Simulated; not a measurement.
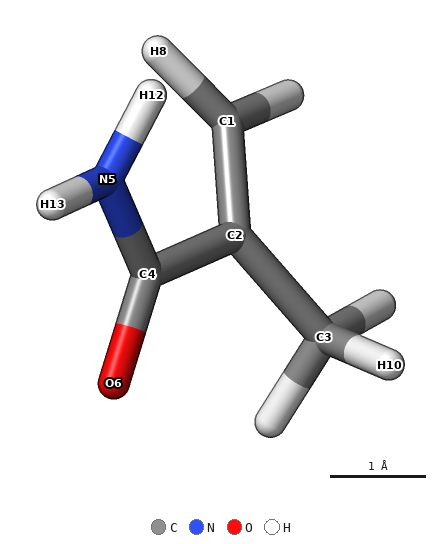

Fig. 1: The starting structure (stick view, seen at a tilt; atoms are numbered from 1 in the order of the input).

**Molecular dynamics of C4H7NO (part 1 of 2)**

C4H7NO, SMILES C=C(C)C(N)=O, computed with RKS BLYP/6-31G*.

The geometry comes from this level: PBE0-D4/def2-TZVP. Figures and captions count atoms from 1; the log counts them from 0 in places.

## The input
```yaml
crystal:
  periodic: [false, false, false]
  atoms:
    - {symbol: C, position_ang: [0.137126, -1.038423, -1.103506]}
    - {symbol: C, position_ang: [0.153464, -0.359978, 0.040759]}
    - {symbol: C, position_ang: [0.963604, -0.756289, 1.228292]}
    - {symbol: C, position_ang: [-0.733662, 0.829892, 0.255591]}
    - {symbol: N, position_ang: [-1.023517, 1.570755, -0.845172]}
    - {symbol: O, position_ang: [-1.177118, 1.096474, 1.354612]}
    - {symbol: H, position_ang: [0.746685, -1.925390, -1.236675]}
    - {symbol: H, position_ang: [-0.509228, -0.761478, -1.928365]}
    - {symbol: H, position_ang: [1.524506, -1.670781, 1.035165]}
    - {symbol: H, position_ang: [1.663669, 0.037106, 1.505062]}
    - {symbol: H, position_ang: [0.308571, -0.903648, 2.089352]}
    - {symbol: H, position_ang: [-0.484468, 1.477853, -1.685738]}
    - {symbol: H, position_ang: [-1.569625, 2.403899, -0.709365]}
basis:
  gaussian: {orbitals: "6-31G*"}
hamiltonian: {xc: {name: BLYP}}
md: {timestep: 1 fs, n_steps: 30, ensemble: nvt_nose_hoover, temperature: 700, initial_velocities: maxwell_boltzmann, seed: 153}
```

Launched with:
```bash
dft run in.yaml --threads 4 --pin off --events-out ev --progress --plain --max-ram 10444MiB
```

## The program's output
```
Functional definition: BLYP
  name "BLYP"
  cite "Becke, Phys. Rev. A 38, 3098 (1988) doi:10.1103/PhysRevA.38.3098"
  cite "Lee, Yang & Parr, Phys. Rev. B 37, 785 (1988) doi:10.1103/PhysRevB.37.785"
  parameter beta = 0.0042
  parameter a = 0.04918
  parameter b = 0.132
  parameter c = 0.2533
  parameter d = 0.349
  exchange = b88_x(beta = beta)
  correlation = lyp_c(a = a, b = b, c = c, d = d)
1283 factors; their error is unknown
mean field evaluation 1: about -7782.1263 eV, gradient 8.1e1 eV
mean field evaluation 2: about -7760.2525 eV, gradient 1.3e2 eV
mean field evaluation 4: about -7795.8710 eV, gradient 8.1e0 eV
mean field evaluation 8: about -7795.9968 eV, gradient 1.1e-1 eV
mean field evaluation 16: about -7795.9034 eV, gradient 3.7e-3 eV
mean field -7795.90337121 eV, -286.4941646390 hartree, gradient 3.3e-5 eV, S^2 0.000000; 0 other end points of the search recorded, 0 dependent functions left out
the calculation of the forces begins
reference -7795.90363801 eV, -286.4941744437 hartree; 23, 23 occupied and 81, 81 virtual orbitals, 1283 factors
md step     0: t =     0.00 fs  T =   700.0 K  F+E_penalty+E_count = -7795.90337121 eV  E_kin = 0.995302 eV  conserved = -7794.90806922 eV  (30 SCF iters)
these checks for a lower state are left out or cut short: starts, cluster_reference, orbital_swaps, neighbouring_geometries, increment
1283 factors; their error is unknown
mean field -7795.82984124 eV, -286.4914624623 hartree, gradient 2.1e-5 eV, S^2 0.000000; 0 other end points of the search recorded, 0 dependent functions left out
the calculation of the forces begins
reference -7795.83010888 eV, -286.4914722978 hartree; 23, 23 occupied and 81, 81 virtual orbitals, 1283 factors
md step     1: t =     1.00 fs  T =   651.6 K  F+E_penalty+E_count = -7795.82984124 eV  E_kin = 0.926479 eV  conserved = -7794.90336410 eV  (32 SCF iters)
[... from here on the SCF iterations and repeated set-up lines of each step are left out, up to the last step ...]
md step     2: t =     2.00 fs  T =   581.9 K  F+E_penalty+E_count = -7795.72759430 eV  E_kin = 0.827419 eV  conserved = -7794.90019059 eV  (32 SCF iters)
md step     3: t =     3.00 fs  T =   521.2 K  F+E_penalty+E_count = -7795.64358820 eV  E_kin = 0.741110 eV  conserved = -7794.90253273 eV  (32 SCF iters)
md step     4: t =     4.00 fs  T =   456.7 K  F+E_penalty+E_count = -7795.55186855 eV  E_kin = 0.649306 eV  conserved = -7794.90268609 eV  (33 SCF iters)
md step     5: t =     5.00 fs  T =   386.4 K  F+E_penalty+E_count = -7795.44903252 eV  E_kin = 0.549348 eV  conserved = -7794.89990928 eV  (34 SCF iters)
md step     6: t =     6.00 fs  T =   334.2 K  F+E_penalty+E_count = -7795.37321975 eV  E_kin = 0.475245 eV  conserved = -7794.89833163 eV  (33 SCF iters)
md step     7: t =     7.00 fs  T =   316.3 K  F+E_penalty+E_count = -7795.34838150 eV  E_kin = 0.449765 eV  conserved = -7794.89914193 eV  (33 SCF iters)
md step     8: t =     8.00 fs  T =   325.1 K  F+E_penalty+E_count = -7795.36273518 eV  E_kin = 0.462264 eV  conserved = -7794.90121155 eV  (33 SCF iters)
md step     9: t =     9.00 fs  T =   339.6 K  F+E_penalty+E_count = -7795.38473384 eV  E_kin = 0.482887 eV  conserved = -7794.90286150 eV  (34 SCF iters)
md step    10: t =    10.00 fs  T =   346.0 K  F+E_penalty+E_count = -7795.39228456 eV  E_kin = 0.491898 eV  conserved = -7794.90173414 eV  (34 SCF iters)
md step    11: t =    11.00 fs  T =   356.4 K  F+E_penalty+E_count = -7795.40448031 eV  E_kin = 0.506762 eV  conserved = -7794.89945843 eV  (33 SCF iters)
md step    12: t =    12.00 fs  T =   386.8 K  F+E_penalty+E_count = -7795.44998856 eV  E_kin = 0.549947 eV  conserved = -7794.90224941 eV  (33 SCF iters)
md step    13: t =    13.00 fs  T =   412.7 K  F+E_penalty+E_count = -7795.48971699 eV  E_kin = 0.586746 eV  conserved = -7794.90573288 eV  (34 SCF iters)
md step    14: t =    14.00 fs  T =   403.1 K  F+E_penalty+E_count = -7795.47370091 eV  E_kin = 0.573090 eV  conserved = -7794.90398634 eV  (34 SCF iters)
md step    15: t =    15.00 fs  T =   371.2 K  F+E_penalty+E_count = -7795.42394110 eV  E_kin = 0.527793 eV  conserved = -7794.90015352 eV  (34 SCF iters)
md step    16: t =    16.00 fs  T =   353.3 K  F+E_penalty+E_count = -7795.39637220 eV  E_kin = 0.502297 eV  conserved = -7794.89872010 eV  (34 SCF iters)
md step    17: t =    17.00 fs  T =   363.9 K  F+E_penalty+E_count = -7795.41293539 eV  E_kin = 0.517453 eV  conserved = -7794.90081084 eV  (34 SCF iters)
md step    18: t =    18.00 fs  T =   383.0 K  F+E_penalty+E_count = -7795.44256354 eV  E_kin = 0.544577 eV  conserved = -7794.90408003 eV  (53 SCF iters)
md step    19: t =    19.00 fs  T =   380.6 K  F+E_penalty+E_count = -7795.43840537 eV  E_kin = 0.541181 eV  conserved = -7794.90415045 eV  (34 SCF iters)
md step    20: t =    20.00 fs  T =   358.9 K  F+E_penalty+E_count = -7795.40256321 eV  E_kin = 0.510307 eV  conserved = -7794.90003786 eV  (33 SCF iters)
md step    21: t =    21.00 fs  T =   353.0 K  F+E_penalty+E_count = -7795.39238870 eV  E_kin = 0.501885 eV  conserved = -7794.89915979 eV  (34 SCF iters)
md step    22: t =    22.00 fs  T =   369.4 K  F+E_penalty+E_count = -7795.41900227 eV  E_kin = 0.525219 eV  conserved = -7794.90337952 eV  (34 SCF iters)
md step    23: t =    23.00 fs  T =   373.1 K  F+E_penalty+E_count = -7795.42427232 eV  E_kin = 0.530494 eV  conserved = -7794.90439234 eV  (33 SCF iters)
md step    24: t =    24.00 fs  T =   351.2 K  F+E_penalty+E_count = -7795.38913117 eV  E_kin = 0.499409 eV  conserved = -7794.90137930 eV  (33 SCF iters)
md step    25: t =    25.00 fs  T =   329.7 K  F+E_penalty+E_count = -7795.35478134 eV  E_kin = 0.468841 eV  conserved = -7794.89862909 eV  (34 SCF iters)
md step    26: t =    26.00 fs  T =   336.2 K  F+E_penalty+E_count = -7795.36277156 eV  E_kin = 0.478013 eV  conserved = -7794.89850844 eV  (34 SCF iters)
md step    27: t =    27.00 fs  T =   371.7 K  F+E_penalty+E_count = -7795.41472536 eV  E_kin = 0.528487 eV  conserved = -7794.90117191 eV  (34 SCF iters)
md step    28: t =    28.00 fs  T =   410.1 K  F+E_penalty+E_count = -7795.47074158 eV  E_kin = 0.583089 eV  conserved = -7794.90394754 eV  (33 SCF iters)
md step    29: t =    29.00 fs  T =   428.4 K  F+E_penalty+E_count = -7795.49353026 eV  E_kin = 0.609104 eV  conserved = -7794.90223417 eV  (34 SCF iters)
these checks for a lower state are left out or cut short: starts, cluster_reference, orbital_swaps, neighbouring_geometries, increment
1283 factors; their error is unknown
mean field evaluation 256: about -7795.5103 eV, gradient 2.4e-5 eV
mean field -7795.51029916 eV, -286.4797195075 hartree, gradient 2.4e-5 eV, S^2 0.000000; 0 other end points of the search recorded, 0 dependent functions left out
the calculation of the forces begins
reference -7795.51057388 eV, -286.4797296033 hartree; 23, 23 occupied and 81, 81 virtual orbitals, 1283 factors
1283 factors; their error is unknown
mean field -7795.51029916 eV, -286.4797195075 hartree, gradient 2.6e-5 eV, S^2 0.000000; 1 other end points of the search recorded, 0 dependent functions left out
the calculation of the forces begins
reference -7795.51057388 eV, -286.4797296033 hartree; 23, 23 occupied and 81, 81 virtual orbitals, 1283 factors
md step    30: t =    30.00 fs  T =   444.1 K  F+E_penalty+E_count = -7795.51029916 eV  E_kin = 0.631385 eV  conserved = -7794.89834876 eV  (52 SCF iters)
```

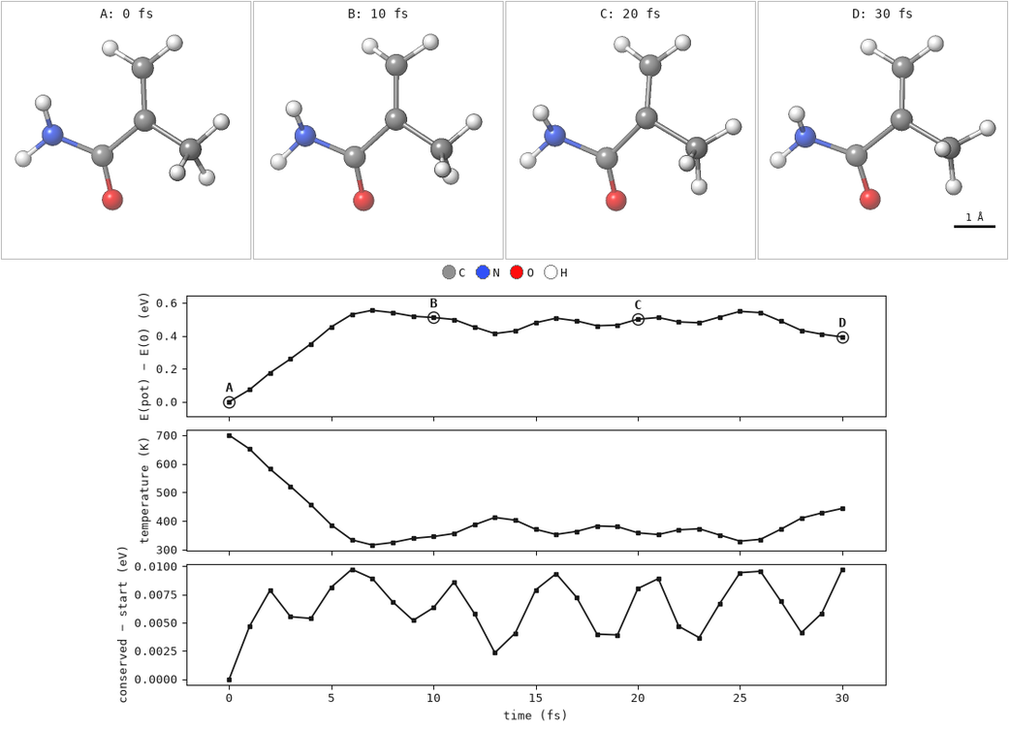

Fig. 2: Frames of the molecular dynamics (ball-and-stick, seen at a tilt) above the curves, on which the letters mark them. The trajectory kept here has 31 frames over 30 fs. The temperature starts at 700 K, ranges from 316 to 700 K and averages 374 K over the second half. The potential energy ends 0.393 eV above its first value. The conserved quantity stays within 0.0097 eV. After an unweighted best fit of the last frame on the first, the root-mean-square displacement is 0.29 Å, and H10 has moved furthest (0.61 Å).

```
Total energy: -7795.51057388 eV, -286.4797296033 hartree
Atom 0 at     0.089859    -1.132172    -1.056433 Å, force     0.690188     0.763902     0.040245 eV/Å
Atom 1 at     0.258923    -0.341096     0.022735 Å, force    -1.850906     0.220187     0.075225 eV/Å
Atom 2 at     1.065889    -0.792908     1.231468 Å, force     0.515539     1.190297    -0.232930 eV/Å
Atom 3 at    -0.780454     0.875275     0.218293 Å, force     1.081602    -0.798178     2.441665 eV/Å
Atom 4 at    -1.038486     1.682414    -0.862382 Å, force     0.869538    -2.172932     0.069150 eV/Å
Atom 5 at    -1.280431     1.048442     1.360533 Å, force     0.260908    -0.236650    -1.603939 eV/Å
Atom 6 at     0.671284    -2.032696    -1.147328 Å, force     0.215116    -0.702561    -0.121518 eV/Å
Atom 7 at    -0.448451    -0.807373    -1.929840 Å, force    -0.575634     0.044974    -0.413394 eV/Å
Atom 8 at     1.238873    -1.860774     1.323281 Å, force    -0.192644    -0.647285    -0.431298 eV/Å
Atom 9 at     2.107885    -0.351269     1.100380 Å, force    -0.890315    -0.037795     0.798342 eV/Å
Atom 10 at     0.512002    -0.493441     2.142511 Å, force     0.602265     0.364164    -0.038783 eV/Å
Atom 11 at    -0.275297     1.758377    -1.503709 Å, force     0.379797     0.285991    -0.881272 eV/Å
Atom 12 at    -1.633024     2.443173    -0.710244 Å, force    -1.105453     1.725887     0.298507 eV/Å
Dipole moment:     0.314496     0.146700    -0.579921 e Å
```

## Trajectory as extended XYZ (Å, eV, eV/Å), 16 of the 31 frames kept, from step=0 to step=30
```
13
Properties=species:S:1:pos:R:3:forces:R:3 step=0 time_fs=0.0 energy=-7795.90337 temperature=700.0
C     0.1371   -1.0384   -1.1035    0.0441  -0.4310  -0.6563
C     0.1535   -0.3600    0.0408   -0.0214   0.3098   0.2848
C     0.9636   -0.7563    1.2283    0.1169  -0.1044   0.1702
C    -0.7337    0.8299    0.2556    0.6175  -0.5914  -0.6719
N    -1.0235    1.5708   -0.8452   -0.2588   0.1691  -0.5760
O    -1.1771    1.0965    1.3546   -0.7938   0.4993   1.9337
H     0.7467   -1.9254   -1.2367    0.1779  -0.3044  -0.1137
H    -0.5092   -0.7615   -1.9284   -0.1854   0.0295  -0.2917
H     1.5245   -1.6708    1.0352    0.2166  -0.3060  -0.0090
H     1.6637    0.0371    1.5051    0.2654   0.2385   0.1386
H     0.3086   -0.9036    2.0894   -0.1728  -0.0533   0.3048
H    -0.4845    1.4779   -1.6857    0.3056   0.0330  -0.5558
H    -1.5696    2.4039   -0.7094   -0.3117   0.5114   0.0424
13
Properties=species:S:1:pos:R:3:forces:R:3 step=2 time_fs=2.0 energy=-7795.72759 temperature=581.9
C     0.1410   -1.0497   -1.1092   -0.1818  -0.8834  -0.8432
C     0.1604   -0.3620    0.0339    0.2454   0.9648   0.1164
C     0.9690   -0.7326    1.2225    0.1795  -2.4007   0.0013
C    -0.7191    0.8460    0.2664    0.6381  -1.3145  -1.3497
N    -1.0258    1.5682   -0.8357    0.4928  -1.0300  -0.5536
O    -1.1940    1.0973    1.3476   -0.8620   0.5749   2.5575
H     0.7435   -1.9758   -1.2184   -0.2410   0.4404  -0.1001
H    -0.5656   -0.8068   -1.9229    0.3189  -0.1097   0.1734
H     1.4612   -1.7341    1.0253   -0.1802   0.7541   0.2093
H     1.7496   -0.0419    1.5272    0.1088   0.5753   0.1889
H     0.2408   -0.9140    2.0266    0.2507   0.2922   0.4511
H    -0.4530    1.4740   -1.6481    0.3152   0.2624  -0.8158
H    -1.5639    2.3621   -0.6521   -1.0845   1.8741  -0.0354
13
Properties=species:S:1:pos:R:3:forces:R:3 step=4 time_fs=4.0 energy=-7795.55187 temperature=456.7
C     0.1443   -1.0637   -1.1174   -0.4946  -0.8179  -0.5120
C     0.1682   -0.3609    0.0273    0.5006   1.2286  -0.2341
C     0.9751   -0.7162    1.2169    0.3201  -3.1656   0.4377
C    -0.7026    0.8580    0.2731    0.1919  -1.5504  -1.1082
N    -1.0271    1.5634   -0.8278   -0.0686   0.6537  -0.9690
O    -1.2129    1.0995    1.3467   -0.5390   0.4111   2.2628
H     0.7320   -2.0107   -1.2041   -0.3058   0.6758  -0.1216
H    -0.6104   -0.8559   -1.9115    0.5935  -0.1057   0.3490
H     1.3922   -1.7705    1.0231   -0.0922   1.1131   0.2685
H     1.8378   -0.1007    1.5556   -0.7317   0.2499  -0.0840
H     0.1830   -0.9133    1.9807    0.7957   0.6064   0.4082
H    -0.4112    1.4804   -1.6390   -0.3379   0.5201  -0.0644
H    -1.5936    2.3830   -0.5979    0.1681   0.1810  -0.6327
```

The run behind this (13 atoms in its input) needed 36 s (wall time) on 4 threads of Arm Neoverse V1. The host was shared, so the time is rough. The program was a development build.
